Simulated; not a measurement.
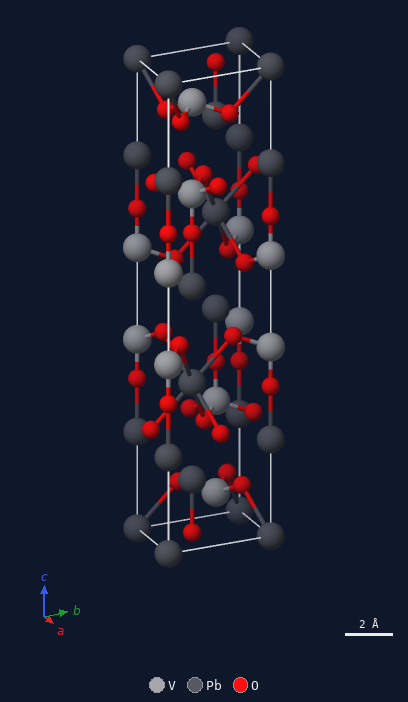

Figure 1. The structure (ball-and-stick view of the cell 3 times as large as that of the calculation, set on its symmetry axes, seen slightly off an axis).

# Run report: V₂Pb₃O₈, field-gradient calculation (part 1 of 2)

- system: V₂Pb₃O₈ (R-3m, 13 atoms in the cell)
- method: DFT, PBE, plane waves, PAW, no spin polarisation

**The input**
```yaml
crystal:
  lattice:
    - [2.9909364999, 1.7268179934, 6.8260418133]
    - [-2.9909364999, 1.7268179934, 6.8260418133]
    - [0.0, -3.4536359867, 6.8260418133]
  atoms:
    - { symbol: V, position: [0.4024786893, 0.4024786893, 0.4024786893] }
    - { symbol: V, position: [0.5975213107, 0.5975213107, 0.5975213107] }
    - { symbol: Pb, position: [0.0, 0.0, 0.0] }
    - { symbol: Pb, position: [0.2056297326, 0.2056297326, 0.2056297326] }
    - { symbol: Pb, position: [0.7943702674, 0.7943702674, 0.7943702674] }
    - { symbol: O, position: [0.318836887, 0.318836887, 0.318836887] }
    - { symbol: O, position: [0.681163113, 0.681163113, 0.681163113] }
    - { symbol: O, position: [0.2702544887, 0.2702544887, 0.7478830504] }
    - { symbol: O, position: [0.7478830504, 0.2702544887, 0.2702544887] }
    - { symbol: O, position: [0.2702544887, 0.7478830504, 0.2702544887] }
    - { symbol: O, position: [0.7297455113, 0.7297455113, 0.2521169496] }
    - { symbol: O, position: [0.7297455113, 0.2521169496, 0.7297455113] }
    - { symbol: O, position: [0.2521169496, 0.7297455113, 0.7297455113] }
kpoints:
  mp_grid: { grid: [5, 5, 5] }
scf:
  occupations: { method: tetrahedron_uncorrected }
hamiltonian:
  xc: pbe
  pseudopotentials: { kind: paw }
output:
  forces: true
  stress: true
  populations: true
  efg:
    quadrupole_moments_barn: { V: -0.052, O: -0.02558 }
    contact_densities: true
  write_density: true
  write_potential: true
  elf: true
  volumetric_format: npy
```

Machine: 1 thread of Arm Neoverse V2, 24 GiB of memory available, shared host.

Run as:
```bash
dft run input.yaml --threads 1 --pin off --max-ram 2560MiB --backend cpu --events-out ev --progress --plain --runs-dir out
```

**The program's output**
```
band count auto-derived: 72 (N_el = 116.0; filled up to band 58; 71 by the electrons, moments and atoms)
Pb: output.efg is read without spin–orbit coupling, which moves field gradients at and beside such atoms by some per cent and up to a factor of two; PAW files take it under magnetization.noncollinear and magnetization.spin_orbit
Engine: dft, aarch64-unknown-linux-gnu
Pseudopotentials: kind: paw
Pseudopotential: V, paw, valence charge 13, recommended cutoff 420 eV (normal), V.paw
Pseudopotential: Pb, paw, valence charge 14, recommended cutoff 420 eV (normal), Pb.paw
Pseudopotential: O, paw, valence charge 6, recommended cutoff 420 eV (normal), O.paw
Functional definition: PBE
  parameter kappa = 0.804
  parameter beta = 0.06672455060314922
  exchange = pbe_x(kappa = kappa, mu = beta*pi^2/3)
  correlation = pbe_c(beta = beta)
Crystal: 13 atoms, lattice volume = 211.531 Å³
Basis set: ecut = 420 eV, 4121 PW (Γ), exchange–correlation on 108×108×108 points (8 copies of the dense FFT grid, shifted against one another)
Bands: 72, of which v1, the nominal top of the filled ones, is band 58 counted from 1 (57 counted from 0)
Symmetry: 12 space group operations
Space group: R-3m (ITA 166), of the structure as read, at distance tolerance 6.0e-5 Å
k-points: 19 of 125
Non-local potential: V, projectors of the file, l = 0: 3, l = 1: 2, l = 2: 3, l = 3: 1
Non-local potential: Pb, projectors of the file, l = 0: 2, l = 1: 2, l = 2: 2, l = 3: 2
Non-local potential: O, projectors of the file, l = 0: 2, l = 1: 2, l = 2: 1
PAW form: soft (Blöchl's): semilocal exchange-correlation on the pseudo side does not see the compensation charge
PAW one-centre angular grid: V, 590 points (default); XC on 64 Gauss nodes
PAW one-centre angular grid: Pb, 590 points (default); XC on 64 Gauss nodes
PAW one-centre angular grid: O, 110 points (default); XC on 64 Gauss nodes
Initial density: superposition of atomic densities (neutral atoms: chi_scale 0, normalization atom), corrected by the library's trained network
Initial wavefunctions: pseudopotential atomic-orbital guess
Functional: x = pbe(κ = 0.804, μ = 0.2195149727645171), c = pbe(β = 0.06672455060314922)
SCF iter   1: F=—  HF=-46088.049208 eV  |F-HF|=—  |Δ(HF+E_count)|=         —  Δρ=3.43e-3  dr2=2.43e-2  ethr=1.77e-3  ⟨swp⟩=6.0  Hψ=5177  notcnv=0
preconditioner: auto → Resta (q_TF=auto, 2.468 Å⁻¹)  ε∞=4.9  [insulator: Δε(μ)=2.936 eV  Ē_g=12.861 eV  n_scr=58 (ndim 8)  ℏωp=25.5 eV  f_vac=0.006  ε∞_Penn≈4.9]
SCF iter   2: F=—  HF=-46088.054847 eV  |F-HF|=—  |Δ(HF+E_count)|=   5.64e-3  Δρ=3.71e-3  dr2=3.24e-2  ethr=2.10e-5  ⟨swp⟩=3.0  Hψ=2823  notcnv=0  defer=144
SCF iter   3: F=—  HF=-46088.051474 eV  |F-HF|=—  |Δ(HF+E_count)|=   3.37e-3  Δρ=8.63e-4  dr2=1.39e-3  ethr=2.10e-5  ⟨swp⟩=2.1  Hψ=1804  notcnv=0  defer=144
SCF iter   4: F=—  HF=-46088.051811 eV  |F-HF|=—  |Δ(HF+E_count)|=   3.37e-4  Δρ=3.51e-4  dr2=2.92e-4  ethr=1.20e-6  ⟨swp⟩=2.0  Hψ=2410  notcnv=0  defer=144
SCF iter   5: F=—  HF=-46088.051833 eV  |F-HF|=—  |Δ(HF+E_count)|=   2.21e-5  Δρ=1.84e-4  dr2=8.39e-5  ethr=2.52e-7  ⟨swp⟩=2.0  Hψ=2296  notcnv=0  defer=144
SCF iter   6: F=—  HF=-46088.052033 eV  |F-HF|=—  |Δ(HF+E_count)|=   2.00e-4  Δρ=6.69e-5  dr2=9.84e-6  ethr=7.24e-8  ⟨swp⟩=2.0  Hψ=1851  notcnv=0  defer=144
SCF iter   7: F=—  HF=-46088.052037 eV  |F-HF|=—  |Δ(HF+E_count)|=   4.24e-6  Δρ=1.35e-5  dr2=5.52e-7  ethr=8.48e-9  ⟨swp⟩=2.0  Hψ=1853  notcnv=0  defer=144
SCF iter   8: F=-46088.052038 eV  HF=-46088.052038 eV  |F-HF|=3.61e-8  |Δ(HF+E_count)|=   3.86e-7  Δρ=4.31e-6  dr2=4.77e-8  ethr=8.62e-11  ⟨swp⟩=11.1  Hψ=9378  notcnv=0
SCF 1 converged in 8 iterations: F = -46088.052038 eV  dr2 = 4.77e-8
  greatest PAW one-centre occupation: 1.000 electrons in one spin orbital (limit 2), on the V atom at site 1 (counted from 0), in its partial waves of l = 0
SCF converged after 8 iterations
Free energy (F): -46088.052038 eV
Harris-Foulkes:  -46088.052038 eV  (|F-HF|=3.61e-8)
Internal energy: -46088.052038 eV  (E = F + TS)
E sigma→0 (E₀):  -46088.052038 eV
Fermi energy:    6.270929 eV
--- Per-component energies (eV) ---
  E_band       = -835.195061
  E_kinetic    = 2912.830569
  E_local      = -9258.216524  (includes V_loc(G=0)·N_el)
  E_nonlocal   = 1332.266862
  E_hartree    = 3653.461434
  E_xc         = -1510.117473
  E_vxc        = -1475.018192  (∫ρ·V_xc dr)
  E_paw        = -34687.302375  (= ΣΔE_a)
  E_vpaw       = -1653.998654  (= ΣTr[D̂ρ^β])
  E_aug_tail   = 0.019892  (compensation charges beyond the density's cutoff)
  E_ewald      = -8530.994422
  E_smearing   = -0.000000  (= −TS)
  E_closure    = -0.000000  (closes the sum)
  Σ components = -46088.052038   (vs F -46088.052038, Δ=0.00e0)
--- Forces (eV/Å), atoms counted from 1 ---
  atom   1  V      0.00000000     0.00000000     0.00215616
  atom   2  V     -0.00000000    -0.00000000    -0.00215616
  atom   3  Pb    -0.00000000     0.00000000     0.00000000
  atom   4  Pb     0.00000000    -0.00000000    -0.00110072
  atom   5  Pb    -0.00000000     0.00000000     0.00110072
  atom   6  O      0.00000000    -0.00000000    -0.00495022
  atom   7  O     -0.00000000     0.00000000     0.00495022
  atom   8  O      0.00000000     0.00025233    -0.00107098
  atom   9  O     -0.00021852    -0.00012616    -0.00107098
  atom  10  O      0.00021852    -0.00012616    -0.00107098
  atom  11  O     -0.00000000    -0.00025233     0.00107098
  atom  12  O     -0.00021852     0.00012616     0.00107098
  atom  13  O      0.00021852     0.00012616     0.00107098
  max |Σ_I F_I| component: 8.46e-18 eV/Å
--- Stress (GPa, compression-positive) ---
       -4.284042      -0.000000      -0.000000
       -0.000000      -4.284042       0.000000
       -0.000000       0.000000      -3.597173
  P = ⅓ Tr σ = -4.0551 GPa (-40.551 kbar)
--- PAW observables at the nuclei: V_zz in 10²¹ V/m², potentials from the cell's mean, atoms counted from 1 ---
  atom   1  V  V_zz =    +0.613409   η = 0.0000   by run symmetry: allowed   C_q = -0.7713 MHz
            electrostatic potential = -2689.568271 V   contact ρ = 66020.313828 e/Å³
  atom   2  V  V_zz =    +0.613409   η = 0.0000   by run symmetry: allowed   C_q = -0.7713 MHz
            electrostatic potential = -2689.568271 V   contact ρ = 66020.313828 e/Å³
  atom   3  Pb V_zz =   -21.131245   η = 0.0000   by run symmetry: allowed
            electrostatic potential = -17476.431865 V   contact ρ = 16532842.521437 e/Å³
  atom   4  Pb V_zz =   -32.042358   η = 0.0000   by run symmetry: allowed
            electrostatic potential = -17476.050432 V   contact ρ = 16532817.504095 e/Å³
  atom   5  Pb V_zz =   -32.042358   η = 0.0000   by run symmetry: allowed
            electrostatic potential = -17476.050432 V   contact ρ = 16532817.504095 e/Å³
  atom   6  O  V_zz =    +3.722450   η = 0.0000   by run symmetry: allowed   C_q = -2.3024 MHz
            electrostatic potential = -624.089083 V   contact ρ = 2159.181361 e/Å³
  atom   7  O  V_zz =    +3.722450   η = 0.0000   by run symmetry: allowed   C_q = -2.3024 MHz
            electrostatic potential = -624.089083 V   contact ρ = 2159.181361 e/Å³
  atom   8  O  V_zz =    -0.934770   η = 0.3063   by run symmetry: allowed   C_q = +0.5782 MHz
            electrostatic potential = -624.030969 V   contact ρ = 2159.799082 e/Å³
  atom   9  O  V_zz =    -0.934770   η = 0.3063   by run symmetry: allowed   C_q = +0.5782 MHz
            electrostatic potential = -624.030969 V   contact ρ = 2159.799082 e/Å³
  atom  10  O  V_zz =    -0.934770   η = 0.3063   by run symmetry: allowed   C_q = +0.5782 MHz
            electrostatic potential = -624.030969 V   contact ρ = 2159.799082 e/Å³
  atom  11  O  V_zz =    -0.934770   η = 0.3063   by run symmetry: allowed   C_q = +0.5782 MHz
            electrostatic potential = -624.030969 V   contact ρ = 2159.799082 e/Å³
  atom  12  O  V_zz =    -0.934770   η = 0.3063   by run symmetry: allowed   C_q = +0.5782 MHz
            electrostatic potential = -624.030969 V   contact ρ = 2159.799082 e/Å³
  atom  13  O  V_zz =    -0.934770   η = 0.3063   by run symmetry: allowed   C_q = +0.5782 MHz
            electrostatic potential = -624.030969 V   contact ρ = 2159.799082 e/Å³
--- Band table (eV; the first three rows and the last of 19) ---
  k-point 0: bands = ["-57.3804", "-57.3802", "-31.3394", "-31.3364", "-31.3087", "-31.3087", "-31.3086", "-31.3086", "-10.4970", "-10.3038", "-10.0444", "-9.9055", "-9.8425", "-9.8425", "-9.8306", "-9.8306", "-9.4587", "-9.4587", "-9.3957", "-9.3957", "-9.3731", "-9.3731", "-9.2249", "-9.2249", "-9.1101", "-9.1101", "-9.0525", "-8.9369", "-8.8746", "-8.7725", "-8.7725", "-0.6942", "-0.0855", "0.1352", "2.5405", "2.7264", "2.7264", "2.8749", "3.1324", "3.1324", "3.5723", "3.5723", "3.6535", "3.6535", "4.0243", "4.0312", "4.0312", "4.6558", "4.8707", "4.8707", "4.9774", "5.6062", "5.6062", "5.6895", "5.6910", "5.6910", "5.7122", "5.8829", "9.2139", "9.2139", "9.9088", "9.9088", "10.2650", "10.3676", "10.5737", "10.5737", "10.9469", "10.9469", "11.5353", "11.5353", "11.6163", "11.6163"]
  k-point 1: bands = ["-57.3804", "-57.3802", "-31.3393", "-31.3365", "-31.3088", "-31.3087", "-31.3086", "-31.3085", "-10.4546", "-10.3050", "-10.0266", "-9.9433", "-9.8472", "-9.8443", "-9.8019", "-9.7794", "-9.4785", "-9.4640", "-9.4083", "-9.4053", "-9.3748", "-9.3634", "-9.2636", "-9.2354", "-9.1130", "-9.1101", "-9.0309", "-8.9388", "-8.8867", "-8.7892", "-8.7817", "-0.7196", "-0.1238", "-0.0535", "2.5022", "2.7572", "2.7621", "3.0577", "3.1116", "3.2383", "3.6389", "3.6488", "3.6887", "3.7749", "4.0430", "4.0942", "4.1603", "4.5897", "4.8601", "4.9776", "5.1108", "5.2058", "5.5258", "5.6412", "5.6681", "5.6866", "5.7673", "5.9724", "9.2074", "9.3110", "9.8044", "9.9883", "10.0096", "10.2754", "10.3510", "10.4764", "10.9519", "11.2671", "11.2751", "11.4656", "11.4918", "11.6453"]
```

Cost: the run behind this (13 atoms in its input) took 22 s (wall time) on one thread of Arm Neoverse V2. The machine was shared, and the program was a development build.
